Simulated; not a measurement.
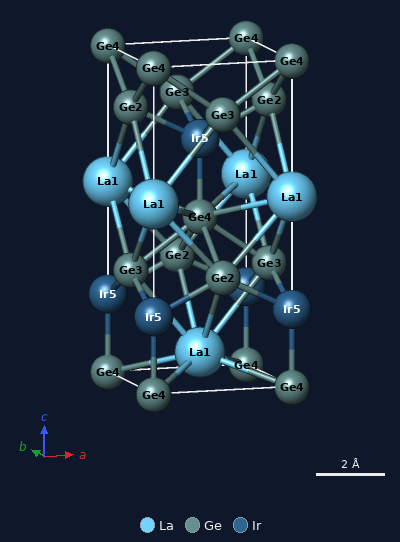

The structure as given in the input (ball-and-stick view of the cell 2 times as large as that of the calculation, set on its symmetry axes, seen slightly off an axis; atoms are numbered from 1 in the order of the input).

Geometry relaxation, with input and output: LaGe3Ir (part 1 of 2)

LaGe3Ir (5 atoms in the cell), computed with DFT, PBE, plane waves, PAW, no spin polarisation.

The structure derives from a Materials Project entry. Figures and captions count atoms from 1; the log counts them from 0 in places.

**What the program printed**
```
band count auto-derived: 43 (N_el = 70.0; filled up to band 35; 42 by the electrons, moments and atoms)
Engine: dft, x86_64-unknown-linux-gnu
Pseudopotentials: kind: paw
Pseudopotential: La, paw, valence charge 11, recommended cutoff 420 eV (normal), La.paw
Pseudopotential: Ge, paw, valence charge 14, recommended cutoff 420 eV (normal), Ge.paw
Pseudopotential: Ir, paw, valence charge 17, recommended cutoff 420 eV (normal), Ir.paw
Functional definition: PBE
  parameter kappa = 0.804
  parameter beta = 0.06672455060314922
  exchange = pbe_x(kappa = kappa, mu = beta*pi^2/3)
  correlation = pbe_c(beta = beta)
Crystal: 5 atoms, lattice volume = 92.722 Å³
Basis set: ecut = 420 eV, 1793 PW (Γ), exchange–correlation on 80×80×80 points (8 copies of the dense FFT grid, shifted against one another)
Bands: 43, of which v1, the nominal top of the filled ones, is band 35 counted from 1 (34 counted from 0)
Symmetry: 8 space group operations
Space group: I4mm (ITA 107), of the structure as read, at distance tolerance 4.5e-5 Å
k-points: 30 of 216 (time reversal used)
Non-local potential: La, projectors of the file, l = 0: 3, l = 1: 2, l = 2: 2, l = 3: 3
Non-local potential: Ge, projectors of the file, l = 0: 2, l = 1: 2, l = 2: 3, l = 3: 1
Non-local potential: Ir, projectors of the file, l = 0: 3, l = 1: 2, l = 2: 2, l = 3: 1
PAW form: soft (Blöchl's): semilocal exchange-correlation on the pseudo side does not see the compensation charge
PAW one-centre angular grid: La, 590 points (default); XC on 64 Gauss nodes
PAW one-centre angular grid: Ge, 590 points (default); XC on 64 Gauss nodes
PAW one-centre angular grid: Ir, 590 points (default); XC on 64 Gauss nodes
Initial density: superposition of atomic densities (neutral atoms: chi_scale 0, normalization atom), corrected by the library's trained network
Initial wavefunctions: pseudopotential atomic-orbital guess
Functional: x = pbe(κ = 0.804, μ = 0.2195149727645171), c = pbe(β = 0.06672455060314922)
SCF iter   1: F=—  HF=-31073.693554 eV  |F-HF|=—  |Δ(HF+E_count)|=         —  Δρ=3.53e-3  dr2=1.02e-2  ethr=1.77e-3  ⟨swp⟩=5.3  Hψ=4109  notcnv=0
preconditioner: auto → Kerker (q_TF=auto, 2.603 Å⁻¹)  [metal: Δε(μ)=0.027 eV  Ē_g=17.717 eV  σ=0.150 eV  W_gap=0.04  n_scr=32 (ndim 8)  ℏωp=29.9 eV  f_vac=0.000  D(μ)=1.70/eV (n_scr^D=10)]
SCF iter   2: F=—  HF=-31073.694049 eV  |F-HF|=—  |Δ(HF+E_count)|=   4.95e-4  Δρ=2.01e-3  dr2=3.12e-3  ethr=1.46e-5  ⟨swp⟩=2.0  Hψ=2443  notcnv=0
SCF iter   3: F=—  HF=-31073.694448 eV  |F-HF|=—  |Δ(HF+E_count)|=   4.00e-4  Δρ=6.60e-4  dr2=5.88e-4  ethr=4.46e-6  ⟨swp⟩=2.0  Hψ=1695  notcnv=0
SCF iter   4: F=—  HF=-31073.694417 eV  |F-HF|=—  |Δ(HF+E_count)|=   3.16e-5  Δρ=1.75e-4  dr2=3.09e-5  ethr=8.39e-7  ⟨swp⟩=2.0  Hψ=1691  notcnv=0
SCF iter   5: F=—  HF=-31073.694425 eV  |F-HF|=—  |Δ(HF+E_count)|=   8.22e-6  Δρ=5.16e-5  dr2=3.09e-6  ethr=4.41e-8  ⟨swp⟩=2.1  Hψ=2047  notcnv=0
SCF iter   6: F=—  HF=-31073.694425 eV  |F-HF|=—  |Δ(HF+E_count)|=   3.66e-7  Δρ=1.44e-5  dr2=2.82e-7  ethr=4.41e-9  ⟨swp⟩=2.3  Hψ=2164  notcnv=0
SCF iter   7: F=—  HF=-31073.694425 eV  |F-HF|=—  |Δ(HF+E_count)|=   3.35e-8  Δρ=9.20e-6  dr2=7.82e-8  ethr=1.43e-10  ⟨swp⟩=9.7  Hψ=9506  notcnv=0
SCF iter   8: F=-31073.694425 eV  HF=-31073.694425 eV  |F-HF|=2.97e-9  |Δ(HF+E_count)|=   8.26e-8  Δρ=2.60e-6  dr2=8.49e-9  ethr=1.12e-10  ⟨swp⟩=7.4  Hψ=7914  notcnv=0
SCF 1 converged in 8 iterations: F = -31073.694425 eV  dr2 = 8.49e-9
  greatest PAW one-centre occupation: 1.000 electrons in one spin orbital (limit 2), on the Ir atom at site 4 (counted from 0), in its partial waves of l = 0
relax step   1: F+E_penalty+E_count = -31073.69442518 eV  Δ(F+E_penalty+E_count) = +0.000e0 eV  max|allowed force component| = 1.734e-1 eV/Å  Δτ_max = 0.0000 Å  P = +12.237 GPa  Ω = 92.722 Å³  fix = [volume]  reactions: volume +12.237 GPa  (8 SCF iters, dr2 threshold 1.00e-7 eV, accepted)
Basis set: ecut = 420 eV, 1801 PW (Γ), exchange–correlation on 80×80×80 points (8 copies of the dense FFT grid, shifted against one another)
Initial density: handed on by an earlier stage of this run
Initial wavefunctions: those handed on with the density
iter 1 solved again at ethr=2.49e-6 eV; its pass at ethr=3.10e-3 eV (dr2=1.74e-3 eV) is discarded
SCF iter   1: F=—  HF=-31073.697740 eV  |F-HF|=—  |Δ(HF+E_count)|=         —  Δρ=1.15e-3  dr2=1.81e-3  ethr=2.49e-6  ⟨swp⟩=2.0  Hψ=4947  notcnv=0
preconditioner: auto → Kerker (q_TF=auto, 2.603 Å⁻¹)  [metal: Δε(μ)=0.051 eV  Ē_g=17.759 eV  σ=0.150 eV  W_gap=0.09  n_scr=32 (ndim 8)  ℏωp=29.9 eV  f_vac=0.000  D(μ)=1.72/eV (n_scr^D=10)]
SCF iter   2: F=—  HF=-31073.697482 eV  |F-HF|=—  |Δ(HF+E_count)|=   2.58e-4  Δρ=6.90e-4  dr2=8.03e-4  ethr=2.49e-6  ⟨swp⟩=1.0  Hψ=1290  notcnv=0
SCF iter   3: F=—  HF=-31073.697268 eV  |F-HF|=—  |Δ(HF+E_count)|=   2.14e-4  Δρ=2.22e-4  dr2=1.12e-4  ethr=1.15e-6  ⟨swp⟩=2.0  Hψ=1708  notcnv=0
SCF iter   4: F=—  HF=-31073.697263 eV  |F-HF|=—  |Δ(HF+E_count)|=   5.54e-6  Δρ=9.39e-5  dr2=7.02e-6  ethr=1.59e-7  ⟨swp⟩=2.0  Hψ=1564  notcnv=0
SCF iter   5: F=—  HF=-31073.697263 eV  |F-HF|=—  |Δ(HF+E_count)|=   9.28e-8  Δρ=2.46e-5  dr2=5.82e-7  ethr=1.00e-8  ⟨swp⟩=2.0  Hψ=2243  notcnv=0
SCF iter   6: F=-31073.697262 eV  HF=-31073.697262 eV  |F-HF|=7.83e-8  |Δ(HF+E_count)|=   2.02e-7  Δρ=1.05e-5  dr2=8.92e-8  ethr=7.14e-10  ⟨swp⟩=10.6  Hψ=10690  notcnv=0
SCF 2 converged in 6 iterations: F = -31073.697262 eV  dr2 = 8.92e-8
  Residual-converged pass: ⟨swp⟩=1.0  Hψ=1411  notcnv=0  max |occ|·‖R‖ = 7.0e-9 eV (tolerance 1.0e-8 eV)  dr2=8.92e-8  dr2_onsite=8.42e-8  max |Δocc| = 2.8e-11
relax step   2: F+E_penalty+E_count = -31073.69726230 eV  Δ(F+E_penalty+E_count) = -2.837e-3 eV  max|allowed force component| = 2.377e-2 eV/Å  Δτ_max = 0.0141 Å  P = +11.920 GPa  Ω = 92.722 Å³  energy of the carried Pulay correction = +1.543e-17 eV  fix = [volume]  reactions: volume +11.920 GPa  (6 SCF iters, dr2 threshold 5.00e-7 eV, accepted)
iter 1 solved again at ethr=2.83e-7 eV; its pass at ethr=3.10e-3 eV (dr2=1.98e-4 eV) is discarded
SCF iter   1: F=—  HF=-31073.697356 eV  |F-HF|=—  |Δ(HF+E_count)|=         —  Δρ=2.77e-4  dr2=2.08e-4  ethr=2.83e-7  ⟨swp⟩=2.9  Hψ=5725  notcnv=0
preconditioner: auto → Kerker (q_TF=auto, 2.603 Å⁻¹)  [metal: Δε(μ)=0.048 eV  Ē_g=17.756 eV  σ=0.150 eV  W_gap=0.08  n_scr=32 (ndim 8)  ℏωp=29.9 eV  f_vac=0.000  D(μ)=1.72/eV (n_scr^D=10)]
SCF iter   2: F=—  HF=-31073.697328 eV  |F-HF|=—  |Δ(HF+E_count)|=   2.74e-5  Δρ=1.62e-4  dr2=7.61e-5  ethr=2.83e-7  ⟨swp⟩=1.7  Hψ=1339  notcnv=0
SCF iter   3: F=—  HF=-31073.697317 eV  |F-HF|=—  |Δ(HF+E_count)|=   1.10e-5  Δρ=9.46e-5  dr2=2.37e-5  ethr=1.09e-7  ⟨swp⟩=2.0  Hψ=1680  notcnv=0
SCF iter   4: F=—  HF=-31073.697317 eV  |F-HF|=—  |Δ(HF+E_count)|=   5.33e-8  Δρ=2.50e-5  dr2=5.77e-7  ethr=3.38e-8  ⟨swp⟩=2.1  Hψ=1914  notcnv=0
SCF iter   5: F=—  HF=-31073.697317 eV  |F-HF|=—  |Δ(HF+E_count)|=   4.58e-8  Δρ=1.20e-5  dr2=9.15e-8  ethr=8.24e-10  ⟨swp⟩=2.5  Hψ=2435  notcnv=0
SCF iter   6: F=-31073.697317 eV  HF=-31073.697317 eV  |F-HF|=2.76e-9  |Δ(HF+E_count)|=   7.60e-8  Δρ=4.17e-6  dr2=1.32e-8  ethr=7.56e-11  ⟨swp⟩=8.4  Hψ=8513  notcnv=0
SCF 3 converged in 6 iterations: F = -31073.697317 eV  dr2 = 1.32e-8
relax step   3: F+E_penalty+E_count = -31073.69731732 eV  Δ(F+E_penalty+E_count) = -5.502e-5 eV  max|allowed force component| = 2.163e-2 eV/Å  Δτ_max = 0.0036 Å  P = +11.916 GPa  Ω = 92.722 Å³  energy of the carried Pulay correction = +7.717e-18 eV  fix = [volume]  reactions: volume +11.916 GPa  (6 SCF iters, dr2 threshold 5.29e-8 eV, accepted)
iter 1 solved again at ethr=6.26e-8 eV; its pass at ethr=3.10e-3 eV (dr2=4.38e-5 eV) is discarded
SCF iter   1: F=—  HF=-31073.697352 eV  |F-HF|=—  |Δ(HF+E_count)|=         —  Δρ=1.23e-4  dr2=4.45e-5  ethr=6.26e-8  ⟨swp⟩=2.1  Hψ=4790  notcnv=0
preconditioner: auto → Kerker (q_TF=auto, 2.603 Å⁻¹)  [metal: Δε(μ)=0.047 eV  Ē_g=17.754 eV  σ=0.150 eV  W_gap=0.08  n_scr=32 (ndim 8)  ℏωp=29.9 eV  f_vac=0.000  D(μ)=1.72/eV (n_scr^D=10)]
SCF iter   2: F=—  HF=-31073.697351 eV  |F-HF|=—  |Δ(HF+E_count)|=   8.68e-7  Δρ=7.25e-5  dr2=1.70e-5  ethr=6.26e-8  ⟨swp⟩=1.1  Hψ=1294  notcnv=0
SCF iter   3: F=—  HF=-31073.697354 eV  |F-HF|=—  |Δ(HF+E_count)|=   3.08e-6  Δρ=3.70e-5  dr2=3.95e-6  ethr=2.43e-8  ⟨swp⟩=2.0  Hψ=1687  notcnv=0
SCF iter   4: F=—  HF=-31073.697353 eV  |F-HF|=—  |Δ(HF+E_count)|=   7.97e-7  Δρ=1.14e-5  dr2=1.03e-7  ethr=5.64e-9  ⟨swp⟩=2.0  Hψ=1695  notcnv=0
SCF iter   5: F=-31073.697353 eV  HF=-31073.697353 eV  |F-HF|=2.81e-8  |Δ(HF+E_count)|=   1.09e-8  Δρ=4.06e-6  dr2=1.21e-8  ethr=4.18e-11  ⟨swp⟩=8.3  Hψ=8438  notcnv=0
SCF 4 converged in 5 iterations: F = -31073.697353 eV  dr2 = 1.21e-8
relax step   4: F+E_penalty+E_count = -31073.69735346 eV  Δ(F+E_penalty+E_count) = -3.614e-5 eV  max|allowed force component| = 1.470e-3 eV/Å  Δτ_max = 0.0018 Å  P = +11.921 GPa  Ω = 92.722 Å³  energy of the carried Pulay correction = +6.945e-17 eV  fix = [volume]  reactions: volume +11.921 GPa  (5 SCF iters, dr2 threshold 2.92e-8 eV, accepted)
Initial wavefunctions: pseudopotential atomic-orbital guess (no wavefunctions were taken with the density)
iter 1 solved again at ethr=1.28e-7 eV; its pass at ethr=3.10e-3 eV (dr2=8.98e-5 eV) is discarded
SCF iter   1: F=—  HF=-31073.697339 eV  |F-HF|=—  |Δ(HF+E_count)|=         —  Δρ=3.92e-6  dr2=1.10e-8  ethr=1.28e-7  ⟨swp⟩=3.4  Hψ=7999  notcnv=0
eigensolver tolerance schedule: the retry pair's looser diagonalisation over-reported the residual by 8139.94 of it (diagonalisation noise at 0.51 of the residual, at the tolerance the schedule requests for it); recorded, not acted on — ethr = c·dr2/N_el stays at c = 1.0e-1
preconditioner: auto → Kerker (q_TF=auto, 2.603 Å⁻¹)  [metal: Δε(μ)=0.047 eV  Ē_g=17.755 eV  σ=0.150 eV  W_gap=0.08  n_scr=32 (ndim 8)  ℏωp=29.9 eV  f_vac=0.000  D(μ)=1.72/eV (n_scr^D=10)]
SCF iter   2: F=—  HF=-31073.697355 eV  |F-HF|=—  |Δ(HF+E_count)|=   1.55e-5  Δρ=1.84e-6  dr2=4.06e-9  ethr=1.57e-11  ⟨swp⟩=3.4  Hψ=3120  notcnv=0
SCF iter   3: F=—  HF=-31073.697355 eV  |F-HF|=—  |Δ(HF+E_count)|=  4.80e-10  Δρ=1.26e-6  dr2=2.24e-9  ethr=5.80e-12  ⟨swp⟩=1.0  Hψ=1291  notcnv=0
SCF iter   4: F=-31073.697355 eV  HF=-31073.697355 eV  |F-HF|=3.27e-11  |Δ(HF+E_count)|=  2.36e-10  Δρ=1.81e-7  dr2=6.56e-11  ethr=1.00e-12  ⟨swp⟩=5.9  Hψ=6883  notcnv=0
SCF 5 converged in 4 iterations: F = -31073.697355 eV  dr2 = 6.56e-11
relax step   5: F+E_penalty+E_count = -31073.69735497 eV  Δ(F+E_penalty+E_count) = -1.508e-6 eV  max|allowed force component| = 1.397e-3 eV/Å  Δτ_max = 0.0000 Å  P = +11.921 GPa  Ω = 92.722 Å³  fix = [volume]  reactions: volume +11.921 GPa  stress off target by 7.18e-3 GPa on what of the cell is left free  SCF on the basis re-selected at this cell (its energy is not comparable with the rows above)  (4 SCF iters)
```

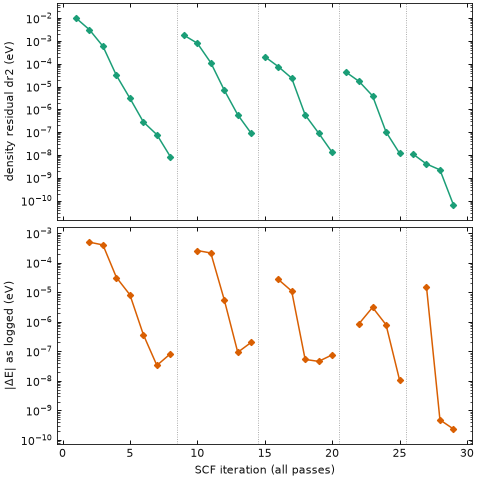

Convergence of the self-consistent field: density residual dr2 and size of the energy change against the SCF iteration. The dotted lines part the SCF passes of the relaxation: geometry steps, rejected trials and re-solves on a re-selected basis. The 5 passes take 4 to 8 iterations each, 29 in all.

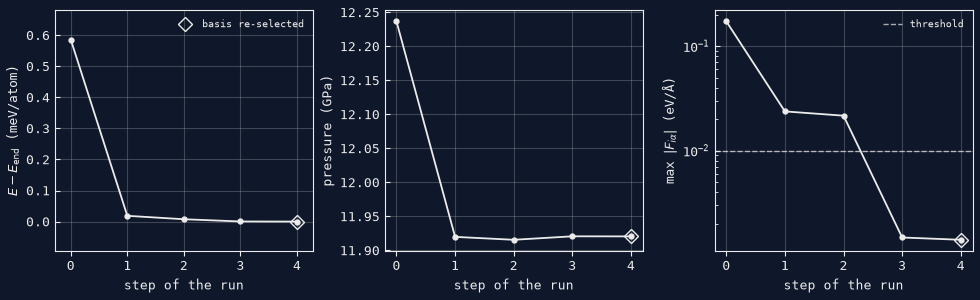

Progress of the relaxation, step by step (the first geometry is step 0 here and step 1 in the log). The energy falls by 0.6 meV per atom in 3 geometry steps. The largest force component goes from 0.17 to 0.0014 eV/Å. The pressure goes from 12.24 to 11.92 GPa. The largest move relative to the cell is that of Ge4, 0.015 Å. By element the largest moves are Ge 0.015 Å, Ir 0.010 Å, La 0.010 Å. Among the contacts that change: Ge2–Ge4 2.644 → 2.631 Å, Ge2–Ir5 2.413 → 2.421 Å, La1–Ge4 3.179 → 3.185 Å, Ge4–Ir5 2.357 → 2.363 Å. The space group stays I4mm (No. 107). A last SCF at the same geometry on a re-selected plane-wave basis shifts the energy by next to nothing (0.0 meV per atom). (Atoms are counted from 1 in the order of the input.)

The PBE fixed-volume relaxation behind this (5 atoms in its input) took 38 s (wall time) on one thread of Intel Xeon 6975P-C (Granite Rapids), with a peak memory of 0.5 GiB. Command: `dft run input.yaml --threads 1 --pin off --max-ram 2560MiB --backend cpu --events-out ev --progress --plain --runs-dir out`. The host was shared with other jobs. The program was a development build.
